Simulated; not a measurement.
# Mg3GaB3: one candidate of a structure search, part 2 of 3

The task: take a trial cell of Mg3GaB3 to zero force and stress.

DFT PBE, scalar-relativistic, plane waves, PAW.

**3. Coarse relaxation**

Input file input.yaml:

```yaml
crystal:
  lattice:
    - [4.64022939, 0.0, 0.0]
    - [0.0, 4.64022939, 0.0]
    - [0.0, 0.0, 4.64022939]
  atoms:
    - { symbol: Mg, position: [0.0, 0.5, 0.5] }
    - { symbol: Mg, position: [0.5, 0.0, 0.5] }
    - { symbol: Mg, position: [0.5, 0.5, 0.0] }
    - { symbol: Ga, position: [0.5, 0.5, 0.5] }
    - { symbol: B, position: [0.0, 0.0, 0.5] }
    - { symbol: B, position: [0.5, 0.0, 0.0] }
    - { symbol: B, position: [0.0, 0.5, 0.0] }
basis:
  ecutwfc: 420
kpoints:
  mp_grid: { grid: [4, 4, 4] }
hamiltonian:
  xc: pbe
scf:
  occupations: { method: gaussian, width: 0.1 }
  lower_state_search: "off"
output:
  forces: true
  stress: true
  eigenvalues: true
relax:
  adjacent_minimum: "off"
  f_tol: 0.04
  max_steps: 70
  cell: { stress_tol: 0.4 }
```

Launch:

```bash
$ dft run input.yaml --threads 1 --pin off --max-ram 2048MiB --backend cpu --events-out ev --progress --plain --runs-dir out
```

Log:

```text
Warning: RAYON_NUM_THREADS=1 ignored (pool sized by the plan → 1); use --threads N
Engine: dft, x86_64-unknown-linux-gnu
Pseudopotentials: kind: paw
Pseudopotential: Mg, paw, valence charge 10, recommended cutoff 420 eV (normal), Mg.paw
Pseudopotential: Ga, paw, valence charge 13, recommended cutoff 420 eV (normal), Ga.paw
Pseudopotential: B, paw, valence charge 3, recommended cutoff 420 eV (normal), B.paw
Functional definition: PBE
  parameter kappa = 0.804
  parameter beta = 0.06672455060314922
  exchange = pbe_x(kappa = kappa, mu = beta*pi^2/3)
  correlation = pbe_c(beta = beta)
Crystal: 7 atoms, lattice volume = 99.912 Å³
Basis set: ecut = 420 eV, 1935 PW (Γ), exchange–correlation on 64×64×64 points (8 copies of the dense FFT grid, shifted against one another)
Bands: 33, of which v1, the nominal top of the filled ones, is band 26 counted from 1 (25 counted from 0)
Symmetry: 48 space group operations
Space group: Pm-3m (ITA 221), of the structure as read, at distance tolerance 4.6e-5 Å
k-points: 10 of 64
Non-local potential: Mg, projectors of the file, l = 0: 3, l = 1: 2, l = 2: 1
Non-local potential: Ga, projectors of the file, l = 0: 2, l = 1: 2, l = 2: 3, l = 3: 1
Non-local potential: B, projectors of the file, l = 0: 2, l = 1: 2, l = 2: 1
PAW form: soft (Blöchl's): semilocal exchange-correlation on the pseudo side does not see the compensation charge
PAW one-centre angular grid: Mg, 110 points (default); XC on 64 Gauss nodes
PAW one-centre angular grid: Ga, 590 points (default); XC on 64 Gauss nodes
PAW one-centre angular grid: B, 110 points (default); XC on 64 Gauss nodes
Initial density: superposition of atomic densities (neutral atoms: chi_scale 0, normalization atom), corrected by the library's trained network
Initial wavefunctions: pseudopotential atomic-orbital guess
Functional: x = pbe(κ = 0.804, μ = 0.2195149727645171), c = pbe(β = 0.06672455060314922)
SCF iter   1: F=—  HF=-10010.197021 eV  |F-HF|=—  |Δ(HF+E_count)|=         —  Δρ=5.96e-3  dr2=8.28e-2  ethr=1.77e-3  ⟨swp⟩=6.3  Hψ=1428  notcnv=0
preconditioner: auto → Kerker (q_TF=auto, 2.447 Å⁻¹)  [metal: Δε(μ)=0.068 eV  Ē_g=9.989 eV  σ=0.100 eV  W_gap=0.34  n_scr=26 (ndim 8)  ℏωp=19.7 eV  f_vac=0.002  D(μ)=4.10/eV (n_scr^D=32)]
SCF iter   2: F=—  HF=-10010.185660 eV  |F-HF|=—  |Δ(HF+E_count)|=   1.14e-2  Δρ=3.52e-3  dr2=3.09e-2  ethr=1.59e-4  ⟨swp⟩=1.0  Hψ=410  notcnv=0
SCF iter   3: F=—  HF=-10010.180089 eV  |F-HF|=—  |Δ(HF+E_count)|=   5.57e-3  Δρ=1.18e-3  dr2=1.68e-3  ethr=5.94e-5  ⟨swp⟩=2.0  Hψ=432  notcnv=0  defer=2
SCF iter   4: F=—  HF=-10010.179111 eV  |F-HF|=—  |Δ(HF+E_count)|=   9.77e-4  Δρ=4.74e-4  dr2=2.13e-4  ethr=3.24e-6  ⟨swp⟩=2.0  Hψ=440  notcnv=0  defer=2
SCF iter   5: F=—  HF=-10010.179197 eV  |F-HF|=—  |Δ(HF+E_count)|=   8.61e-5  Δρ=1.46e-4  dr2=3.38e-5  ethr=4.09e-7  ⟨swp⟩=2.0  Hψ=441  notcnv=0  defer=2
SCF iter   6: F=—  HF=-10010.179107 eV  |F-HF|=—  |Δ(HF+E_count)|=   8.99e-5  Δρ=5.76e-5  dr2=1.03e-5  ethr=6.50e-8  ⟨swp⟩=2.9  Hψ=571  notcnv=0  defer=2
SCF iter   7: F=—  HF=-10010.179110 eV  |F-HF|=—  |Δ(HF+E_count)|=   2.88e-6  Δρ=2.35e-5  dr2=1.56e-6  ethr=1.99e-8  ⟨swp⟩=2.0  Hψ=387  notcnv=0  defer=2
SCF iter   8: F=-10010.179111 eV  HF=-10010.179111 eV  |F-HF|=2.56e-9  |Δ(HF+E_count)|=   3.23e-7  Δρ=5.12e-6  dr2=3.05e-8  ethr=1.92e-10  ⟨swp⟩=6.9  Hψ=1432  notcnv=0
SCF 1 converged in 8 iterations: F = -10010.179111 eV  dr2 = 3.05e-8
relax step   1: F+E_penalty+E_count = -10010.17911068 eV  Δ(F+E_penalty+E_count) = +0.000e0 eV  max|allowed force component| = 5.312e-29 eV/Å  Δτ_max = 0.0000 Å  P = +21.304 GPa  Ω = 99.912 Å³  (8 SCF iters, dr2 threshold 1.00e-7 eV, accepted)
Crystal: 7 atoms, lattice volume = 115.586 Å³
Basis set: ecut = 420 eV, 2301 PW (Γ), exchange–correlation on 64×64×64 points (8 copies of the dense FFT grid, shifted against one another)
Initial density: handed on by an earlier stage of this run
Initial wavefunctions: those handed on with the density
iter 1 solved again at ethr=2.58e-4 eV; its pass at ethr=3.10e-3 eV (dr2=1.34e-1 eV) is discarded
SCF iter   1: F=—  HF=-10011.536309 eV  |F-HF|=—  |Δ(HF+E_count)|=         —  Δρ=8.67e-3  dr2=1.33e-1  ethr=2.58e-4  ⟨swp⟩=1.0  Hψ=1928  notcnv=0
preconditioner: auto → LDOS  [metal: Δε(μ)=0.093 eV  Ē_g=9.846 eV  σ=0.100 eV  W_gap=0.49  n_scr=26 (ndim 8)  ℏωp=18.3 eV  f_vac=0.017  D(μ)=3.77/eV (n_scr^D=26)  β→1.0]
SCF iter   2: F=—  HF=-10011.493529 eV  |F-HF|=—  |Δ(HF+E_count)|=   4.28e-2  Δρ=4.55e-3  dr2=1.27e-2  ethr=2.57e-4  ⟨swp⟩=2.0  Hψ=540  notcnv=0
SCF iter   3: F=—  HF=-10011.496842 eV  |F-HF|=—  |Δ(HF+E_count)|=   3.31e-3  Δρ=3.09e-3  dr2=9.41e-3  ethr=2.44e-5  ⟨swp⟩=3.0  Hψ=617  notcnv=0
SCF iter   4: F=—  HF=-10011.490569 eV  |F-HF|=—  |Δ(HF+E_count)|=   6.27e-3  Δρ=5.26e-4  dr2=2.45e-4  ethr=1.81e-5  ⟨swp⟩=2.9  Hψ=505  notcnv=0
SCF iter   5: F=—  HF=-10011.490396 eV  |F-HF|=—  |Δ(HF+E_count)|=   1.74e-4  Δρ=8.55e-5  dr2=6.12e-6  ethr=4.71e-7  ⟨swp⟩=2.5  Hψ=606  notcnv=0
SCF iter   6: F=-10011.490396 eV  HF=-10011.490396 eV  |F-HF|=2.39e-7  |Δ(HF+E_count)|=   5.89e-7  Δρ=2.54e-5  dr2=4.65e-7  ethr=1.35e-9  ⟨swp⟩=7.2  Hψ=1685  notcnv=0
SCF 2 converged in 6 iterations: F = -10011.490396 eV  dr2 = 4.65e-7
relax step   2: F+E_penalty+E_count = -10011.49039620 eV  Δ(F+E_penalty+E_count) = -1.311e0 eV  max|allowed force component| = 1.095e-29 eV/Å  Δτ_max = 0.0000 Å  P = +7.111 GPa  Ω = 115.586 Å³  energy of the carried Pulay correction = -5.537e-3 eV  (6 SCF iters, dr2 threshold 7.00e-7 eV, accepted)
Crystal: 7 atoms, lattice volume = 125.418 Å³
Basis set: ecut = 420 eV, 2469 PW (Γ), exchange–correlation on 64×64×64 points (8 copies of the dense FFT grid, shifted against one another)
iter 1 solved again at ethr=5.62e-5 eV; its pass at ethr=3.10e-3 eV (dr2=2.92e-2 eV) is discarded
SCF iter   1: F=—  HF=-10011.760656 eV  |F-HF|=—  |Δ(HF+E_count)|=         —  Δρ=4.03e-3  dr2=3.15e-2  ethr=5.62e-5  ⟨swp⟩=2.0  Hψ=1803  notcnv=0
preconditioner: auto → LDOS  [metal: Δε(μ)=0.047 eV  Ē_g=9.506 eV  σ=0.100 eV  W_gap=0.26  n_scr=26 (ndim 8)  ℏωp=17.5 eV  f_vac=0.015  D(μ)=4.16/eV (n_scr^D=26)  β→1.0]
SCF iter   2: F=—  HF=-10011.750633 eV  |F-HF|=—  |Δ(HF+E_count)|=   1.00e-2  Δρ=2.19e-3  dr2=3.34e-3  ethr=5.62e-5  ⟨swp⟩=2.0  Hψ=476  notcnv=0
SCF iter   3: F=—  HF=-10011.751206 eV  |F-HF|=—  |Δ(HF+E_count)|=   5.73e-4  Δρ=1.53e-3  dr2=2.52e-3  ethr=6.43e-6  ⟨swp⟩=3.0  Hψ=542  notcnv=0
SCF iter   4: F=—  HF=-10011.749532 eV  |F-HF|=—  |Δ(HF+E_count)|=   1.67e-3  Δρ=2.65e-4  dr2=1.39e-4  ethr=4.84e-6  ⟨swp⟩=3.0  Hψ=493  notcnv=0
SCF iter   5: F=—  HF=-10011.749431 eV  |F-HF|=—  |Δ(HF+E_count)|=   1.00e-4  Δρ=4.97e-5  dr2=3.61e-6  ethr=2.67e-7  ⟨swp⟩=2.0  Hψ=527  notcnv=0
SCF iter   6: F=-10011.749432 eV  HF=-10011.749432 eV  |F-HF|=3.13e-8  |Δ(HF+E_count)|=   1.11e-6  Δρ=1.05e-5  dr2=1.68e-7  ethr=1.35e-9  ⟨swp⟩=7.1  Hψ=1617  notcnv=0
SCF 3 converged in 6 iterations: F = -10011.749432 eV  dr2 = 1.68e-7
relax step   3: F+E_penalty+E_count = -10011.74943244 eV  Δ(F+E_penalty+E_count) = -2.590e-1 eV  max|allowed force component| = 1.546e-29 eV/Å  Δτ_max = 0.0000 Å  P = +1.759 GPa  Ω = 125.418 Å³  energy of the carried Pulay correction = -8.621e-3 eV  (6 SCF iters, dr2 threshold 7.00e-7 eV, accepted)
Crystal: 7 atoms, lattice volume = 129.023 Å³
Basis set: ecut = 420 eV, 2517 PW (Γ), exchange–correlation on 64×64×64 points (8 copies of the dense FFT grid, shifted against one another)
iter 1 solved again at ethr=5.75e-6 eV; its pass at ethr=3.10e-3 eV (dr2=2.99e-3 eV) is discarded
SCF iter   1: F=—  HF=-10011.771687 eV  |F-HF|=—  |Δ(HF+E_count)|=         —  Δρ=1.28e-3  dr2=3.26e-3  ethr=5.75e-6  ⟨swp⟩=2.0  Hψ=1829  notcnv=0
preconditioner: auto → LDOS  [metal: Δε(μ)=0.094 eV  Ē_g=9.378 eV  σ=0.100 eV  W_gap=0.42  n_scr=26 (ndim 8)  ℏωp=17.3 eV  f_vac=0.014  D(μ)=4.26/eV (n_scr^D=26)  β→1.0]
SCF iter   2: F=—  HF=-10011.770590 eV  |F-HF|=—  |Δ(HF+E_count)|=   1.10e-3  Δρ=6.45e-4  dr2=3.04e-4  ethr=5.75e-6  ⟨swp⟩=2.0  Hψ=471  notcnv=0
SCF iter   3: F=—  HF=-10011.770555 eV  |F-HF|=—  |Δ(HF+E_count)|=   3.55e-5  Δρ=4.65e-4  dr2=2.42e-4  ethr=5.85e-7  ⟨swp⟩=3.0  Hψ=526  notcnv=0
SCF iter   4: F=—  HF=-10011.770401 eV  |F-HF|=—  |Δ(HF+E_count)|=   1.53e-4  Δρ=8.70e-5  dr2=8.85e-6  ethr=4.66e-7  ⟨swp⟩=3.0  Hψ=501  notcnv=0
SCF iter   5: F=-10011.770400 eV  HF=-10011.770400 eV  |F-HF|=1.17e-7  |Δ(HF+E_count)|=   1.45e-6  Δρ=1.73e-5  dr2=2.75e-7  ethr=1.35e-9  ⟨swp⟩=4.8  Hψ=1762  notcnv=0
SCF 4 converged in 5 iterations: F = -10011.770400 eV  dr2 = 2.75e-7
relax step   4: F+E_penalty+E_count = -10011.77039978 eV  Δ(F+E_penalty+E_count) = -2.097e-2 eV  max|allowed force component| = 7.846e-30 eV/Å  Δτ_max = 0.0000 Å  P = +0.233 GPa  Ω = 129.023 Å³  energy of the carried Pulay correction = -9.686e-3 eV  (5 SCF iters, dr2 threshold 7.00e-7 eV, accepted)
Basis set: ecut = 420 eV, 2517 PW (Γ), exchange–correlation on 72×72×72 points (8 copies of the dense FFT grid, shifted against one another)
Initial wavefunctions: pseudopotential atomic-orbital guess (no wavefunctions were taken with the density)
iter 1 solved again at ethr=1.86e-7 eV; its pass at ethr=3.10e-3 eV (dr2=9.67e-5 eV) is discarded
SCF iter   1: F=—  HF=-10011.785924 eV  |F-HF|=—  |Δ(HF+E_count)|=         —  Δρ=1.30e-3  dr2=9.67e-5  ethr=1.86e-7  ⟨swp⟩=3.0  Hψ=2222  notcnv=0
preconditioner: auto → LDOS  [metal: Δε(μ)=0.088 eV  Ē_g=9.346 eV  σ=0.100 eV  W_gap=0.41  n_scr=26 (ndim 8)  ℏωp=17.3 eV  f_vac=0.013  D(μ)=4.21/eV (n_scr^D=26)  β→1.0]
SCF iter   2: F=—  HF=-10011.798025 eV  |F-HF|=—  |Δ(HF+E_count)|=   1.21e-2  Δρ=2.32e-4  dr2=4.21e-5  ethr=1.86e-7  ⟨swp⟩=2.2  Hψ=473  notcnv=0
SCF iter   3: F=—  HF=-10011.797991 eV  |F-HF|=—  |Δ(HF+E_count)|=   3.40e-5  Δρ=1.36e-4  dr2=1.17e-5  ethr=8.10e-8  ⟨swp⟩=2.0  Hψ=463  notcnv=0
SCF iter   4: F=—  HF=-10011.798017 eV  |F-HF|=—  |Δ(HF+E_count)|=   2.60e-5  Δρ=3.95e-5  dr2=1.27e-6  ethr=2.25e-8  ⟨swp⟩=2.0  Hψ=416  notcnv=0
SCF iter   5: F=—  HF=-10011.798021 eV  |F-HF|=—  |Δ(HF+E_count)|=   3.83e-6  Δρ=7.26e-6  dr2=5.78e-8  ethr=2.45e-9  ⟨swp⟩=2.0  Hψ=466  notcnv=0
SCF iter   6: F=-10011.798021 eV  HF=-10011.798021 eV  |F-HF|=5.26e-10  |Δ(HF+E_count)|=   4.11e-8  Δρ=1.23e-6  dr2=3.09e-9  ethr=8.62e-12  ⟨swp⟩=2.9  Hψ=1362  notcnv=0
SCF 5 converged in 6 iterations: F = -10011.798021 eV  dr2 = 3.09e-9
relax step   5: F+E_penalty+E_count = -10011.79802119 eV  Δ(F+E_penalty+E_count) = -2.762e-2 eV  max|allowed force component| = 8.254e-30 eV/Å  Δτ_max = 0.0000 Å  P = +0.502 GPa  Ω = 129.023 Å³  stress off target by 5.02e-1 GPa  SCF on the basis re-selected at this cell (its energy is not comparable with the rows above)  (6 SCF iters)
basis re-selected at this cell: Δ(F+E_penalty+E_count) = -2.762e-2 eV, ΔP = +0.270 GPa vs the last step (what re-selecting the basis moved, of the pressure what is left beyond the Pulay correction that the steps carried, after the strain that the cell walked since its last selection, with what the two solves' SCF thresholds leave and, on support functions, any second-order correction that the steps lacked; it is no measure of the basis error at this ecutwfc). The dense FFT grid was sized anew with the basis: this SCF ran on 36×36×36 points, the steps before it on 32×32×32, so part of this shift can come from that change (see relax.cell in the input reference). This SCF's stress stands 5.02e-1 GPa from its target on what of the cell is left free (relax.cell.stress_tol is 4.00e-1 GPa) and its largest allowed force component is 8.25e-30 eV/Å (relax.f_tol is 4.00e-2 eV/Å): not within both, so this SCF does not close the relaxation
Crystal: 7 atoms, lattice volume = 130.251 Å³
iter 1 solved again at ethr=6.76e-7 eV; its pass at ethr=3.10e-3 eV (dr2=3.52e-4 eV) is discarded
SCF iter   1: F=—  HF=-10011.799860 eV  |F-HF|=—  |Δ(HF+E_count)|=         —  Δρ=4.12e-4  dr2=3.49e-4  ethr=6.76e-7  ⟨swp⟩=2.0  Hψ=1503  notcnv=0
preconditioner: auto → LDOS  [metal: Δε(μ)=0.098 eV  Ē_g=9.329 eV  σ=0.100 eV  W_gap=0.45  n_scr=26 (ndim 8)  ℏωp=17.2 eV  f_vac=0.013  D(μ)=4.28/eV (n_scr^D=26)  β→1.0]
SCF iter   2: F=—  HF=-10011.799820 eV  |F-HF|=—  |Δ(HF+E_count)|=   4.09e-5  Δρ=2.39e-4  dr2=4.28e-5  ethr=6.71e-7  ⟨swp⟩=2.0  Hψ=468  notcnv=0
SCF iter   3: F=—  HF=-10011.799823 eV  |F-HF|=—  |Δ(HF+E_count)|=   3.26e-6  Δρ=1.62e-4  dr2=3.03e-5  ethr=8.24e-8  ⟨swp⟩=2.0  Hψ=467  notcnv=0
SCF iter   4: F=—  HF=-10011.799802 eV  |F-HF|=—  |Δ(HF+E_count)|=   2.06e-5  Δρ=3.83e-5  dr2=2.70e-6  ethr=5.82e-8  ⟨swp⟩=2.0  Hψ=428  notcnv=0
SCF iter   5: F=-10011.799802 eV  HF=-10011.799802 eV  |F-HF|=5.43e-8  |Δ(HF+E_count)|=   6.29e-7  Δρ=8.06e-6  dr2=9.68e-8  ethr=1.21e-9  ⟨swp⟩=5.9  Hψ=1276  notcnv=0
SCF 6 converged in 5 iterations: F = -10011.799802 eV  dr2 = 9.68e-8
relax step   6: F+E_penalty+E_count = -10011.79980155 eV  Δ(F+E_penalty+E_count) = -1.780e-3 eV  max|allowed force component| = 2.445e-29 eV/Å  Δτ_max = 0.0000 Å  P = +0.052 GPa  Ω = 130.251 Å³  energy of the carried Pulay correction = -3.306e-4 eV  (5 SCF iters, dr2 threshold 6.31e-7 eV, accepted)
iter 1 solved again at ethr=5.08e-9 eV; its pass at ethr=3.10e-3 eV (dr2=2.64e-6 eV) is discarded
SCF iter   1: F=—  HF=-10011.799742 eV  |F-HF|=—  |Δ(HF+E_count)|=         —  Δρ=1.21e-4  dr2=4.59e-7  ethr=5.08e-9  ⟨swp⟩=4.2  Hψ=2521  notcnv=0
preconditioner: auto → LDOS  [metal: Δε(μ)=0.097 eV  Ē_g=9.319 eV  σ=0.100 eV  W_gap=0.45  n_scr=26 (ndim 8)  ℏωp=17.2 eV  f_vac=0.013  D(μ)=4.27/eV (n_scr^D=26)  β→1.0]
SCF iter   2: F=—  HF=-10011.800115 eV  |F-HF|=—  |Δ(HF+E_count)|=   3.72e-4  Δρ=4.83e-6  dr2=4.01e-8  ethr=8.82e-10  ⟨swp⟩=2.5  Hψ=600  notcnv=0
SCF iter   3: F=—  HF=-10011.800115 eV  |F-HF|=—  |Δ(HF+E_count)|=   3.17e-8  Δρ=3.12e-6  dr2=1.18e-8  ethr=8.62e-12  ⟨swp⟩=6.6  Hψ=1354  notcnv=0
SCF iter   4: F=—  HF=-10011.800115 eV  |F-HF|=—  |Δ(HF+E_count)|=   9.89e-9  Δρ=1.88e-6  dr2=3.05e-9  ethr=8.62e-12  ⟨swp⟩=5.0  Hψ=1059  notcnv=0
SCF iter   5: F=-10011.800115 eV  HF=-10011.800115 eV  |F-HF|=2.90e-9  |Δ(HF+E_count)|=   2.56e-9  Δρ=7.77e-7  dr2=5.15e-10  ethr=5.87e-12  ⟨swp⟩=4.0  Hψ=969  notcnv=0
SCF 7 converged in 5 iterations: F = -10011.800115 eV  dr2 = 5.15e-10
relax step   7: F+E_penalty+E_count = -10011.80011463 eV  Δ(F+E_penalty+E_count) = -3.131e-4 eV  max|allowed force component| = 5.258e-29 eV/Å  Δτ_max = 0.0000 Å  P = +0.050 GPa  Ω = 130.251 Å³  stress off target by 5.03e-2 GPa  SCF on the basis re-selected at this cell (its energy is not comparable with the rows above)  (5 SCF iters)
basis re-selected at this cell: Δ(F+E_penalty+E_count) = -3.131e-4 eV, ΔP = -0.002 GPa vs the last step (what re-selecting the basis moved, of the pressure what is left beyond the Pulay correction that the steps carried, after the strain that the cell walked since its last selection, with what the two solves' SCF thresholds leave and, on support functions, any second-order correction that the steps lacked; it is no measure of the basis error at this ecutwfc). This SCF's stress stands 5.03e-2 GPa from its target on what of the cell is left free (relax.cell.stress_tol is 4.00e-1 GPa) and its largest allowed force component is 5.26e-29 eV/Å (relax.f_tol is 4.00e-2 eV/Å): within both
SCF converged after 5 iterations
Free energy (F): -10011.800115 eV
Harris-Foulkes:  -10011.800115 eV  (|F-HF|=2.90e-9)
Internal energy: -10011.778770 eV  (E = F + TS)
E sigma→0 (E₀):  -10011.789442 eV
Entropy (-TS):   -0.021345 eV (-3.049 meV/atom)
Fermi energy:    4.832849 eV
--- Per-component energies (eV) ---
  E_band       = -1172.096966
  E_kinetic    = 451.521504
  E_local      = -7954.258677  (includes V_loc(G=0)·N_el)
  E_nonlocal   = 749.901650
  E_hartree    = 3168.847602
  E_xc         = -241.606763
  E_vxc        = -269.863187  (∫ρ·V_xc dr)
  E_paw        = -3092.255568  (= ΣΔE_a)
  E_vpaw       = -487.094482  (= ΣTr[D̂ρ^β])
  E_aug_tail   = -0.000148  (compensation charges beyond the density's cutoff)
  E_ewald      = -3093.928369
  E_smearing   = -0.021345  (= −TS)
  E_closure    = -0.000000  (closes the sum)
  Σ components = -10011.800115   (vs F -10011.800115, Δ=0.00e0)
--- Forces (eV/Å), atoms counted from 1 ---
  atom   1  Mg    -0.00000000    -0.00000000     0.00000000
  atom   2  Mg     0.00000000     0.00000000     0.00000000
  atom   3  Mg    -0.00000000     0.00000000     0.00000000
  atom   4  Ga     0.00000000    -0.00000000     0.00000000
  atom   5  B      0.00000000    -0.00000000    -0.00000000
  atom   6  B      0.00000000    -0.00000000     0.00000000
  atom   7  B      0.00000000    -0.00000000     0.00000000
  max |Σ_I F_I| component: 4.42e-29 eV/Å
--- Stress (GPa, compression-positive) ---
        0.050314      -0.000000       0.000000
       -0.000000       0.050314       0.000000
        0.000000       0.000000       0.050314
  P = ⅓ Tr σ = 0.0503 GPa (0.503 kbar)
--- Band table (eV; the first three rows and the last of 10) ---
  k-point 0: bands = ["-70.4139", "-70.4134", "-70.4134", "-37.2285", "-37.2285", "-37.2285", "-37.1397", "-37.1397", "-37.1397", "-37.1391", "-37.1391", "-37.1391", "-10.3385", "-10.3385", "-10.2650", "-10.2650", "-10.2650", "-4.0614", "-0.0104", "-0.0104", "0.0554", "2.0370", "2.0370", "2.0370", "5.0744", "5.0744", "5.0744", "6.3553", "6.3553", "6.3553", "8.0701", "8.0701", "8.0701"]
  k-point 1: bands = ["-70.4138", "-70.4134", "-70.4134", "-37.2286", "-37.2285", "-37.2285", "-37.1397", "-37.1396", "-37.1396", "-37.1392", "-37.1392", "-37.1391", "-10.3384", "-10.3346", "-10.2651", "-10.2651", "-10.2649", "-3.7640", "-1.1763", "0.1000", "0.1005", "2.3290", "2.3290", "3.4343", "4.4232", "4.5633", "4.5633", "5.7390", "6.1541", "6.1541", "7.2976", "7.5647", "7.5647"]
  k-point 2: bands = ["-70.4137", "-70.4135", "-70.4134", "-37.2288", "-37.2284", "-37.2284", "-37.1398", "-37.1394", "-37.1394", "-37.1394", "-37.1394", "-37.1391", "-10.3383", "-10.3308", "-10.2653", "-10.2653", "-10.2649", "-3.1901", "-2.2588", "0.1767", "0.2254", "2.9168", "2.9168", "3.6488", "3.6488", "3.9120", "4.9099", "5.2929", "6.1281", "6.5236", "6.5236", "6.8554", "6.8554"]
  k-point 9: bands = ["-70.4135", "-70.4135", "-70.4135", "-37.2343", "-37.2260", "-37.2260", "-37.1420", "-37.1420", "-37.1420", "-37.1368", "-37.1368", "-37.1368", "-10.3264", "-10.3264", "-10.2659", "-10.2659", "-10.2659", "-1.8441", "-0.7815", "-0.7815", "-0.7815", "0.8249", "0.8249", "0.8249", "3.1779", "6.4697", "6.4697", "6.4697", "7.6897", "7.6897", "7.6897", "7.7655", "7.7655"]
--- Relaxed structure (5 steps of the walk, 5 accepted, 2 SCFs on fresh bases) ---
  F+E_penalty+E_count = -10011.80011463 eV   max|allowed force component| = 5.258e-29 eV/Å   (the final SCF, on the basis selected at the relaxed cell)
  cell:  # Å, volume = 130.2512 Å³
    - [5.06905778099517, -3.980255218400287e-33, -1.2839532962581573e-33]
    - [-5.2642085146584444e-33, 5.06905778099517, 0.0]
    - [1.79753461476142e-33, 0.0, 5.06905778099517]
  atoms:
    - { symbol: Mg, position: [-5.558713254997952e-37, 0.5, 0.5] }
    - { symbol: Mg, position: [0.5, 4.970030079122417e-37, 0.5] }
    - { symbol: Mg, position: [0.5, 0.5, 3.860217520280747e-39] }
    - { symbol: Ga, position: [0.5, 0.5, 0.5] }
    - { symbol: B, position: [-1.5440869968097115e-38, 5.510460534367667e-37, 0.5] }
    - { symbol: B, position: [0.5, 1.1870168925927537e-37, -2.3161305212900597e-38] }
    - { symbol: B, position: [-1.544086997754801e-38, 0.5, -2.3161305225481045e-38] }
```

It took 9.5 s on 1 thread of Intel Xeon 6975P-C (Granite Rapids), shared host; peak memory 0.44 GiB.

Step by step:

| step | energy from step 1 (eV/cell) | largest force component (eV/Å) | pressure (GPa) | volume (Å³) |
| --- | --- | --- | --- | --- |
| 1 | 0.0000 | 0.0000 | 21.30 | 99.91 |
| 2 | -1.3113 | 0.0000 | 7.11 | 115.59 |
| 3 | -1.5703 | 0.0000 | 1.76 | 125.42 |
| 4 | -1.5913 | 0.0000 | 0.23 | 129.02 |
| 5 | -1.6189 | 0.0000 | 0.50 | 129.02 |
| 6 | -1.6207 | 0.0000 | 0.05 | 130.25 |
| 7 | -1.6210 | 0.0000 | 0.05 | 130.25 |

Step 1 is the start. Steps 5, 7 each repeat the geometry before them on a plane-wave basis chosen anew, so the energy can jump there without any move.

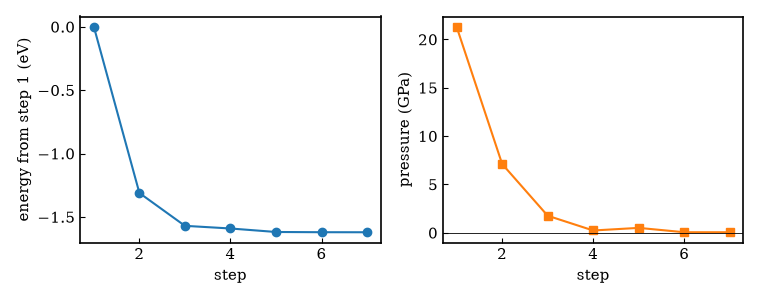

Energy and pressure along the relaxation.

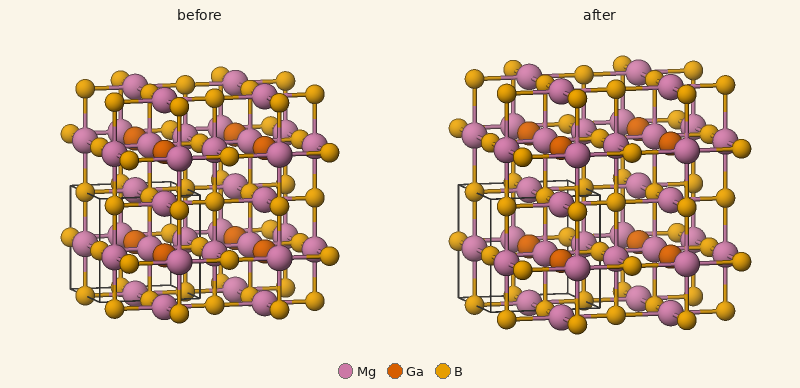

The structure before (left) and after (right) the relaxation, drawn at the same scale.

|  | before | after | change |
| --- | --- | --- | --- |
| a (Å) | 4.640 | 5.069 | +9.2 % |
| b (Å) | 4.640 | 5.069 | +9.2 % |
| c (Å) | 4.640 | 5.069 | +9.2 % |
| volume (Å³/atom) | 14.27 | 18.61 | +30.4 % |
| shortest distance (Å) | 2.320 | 2.535 | +9.2 % |
| space group (0.01 Å) | Pm-3m | Pm-3m | same |

The run keeps the 48 symmetry operations of the start, so it could not have lowered the symmetry.

(Part 2 of 3 ends here.)
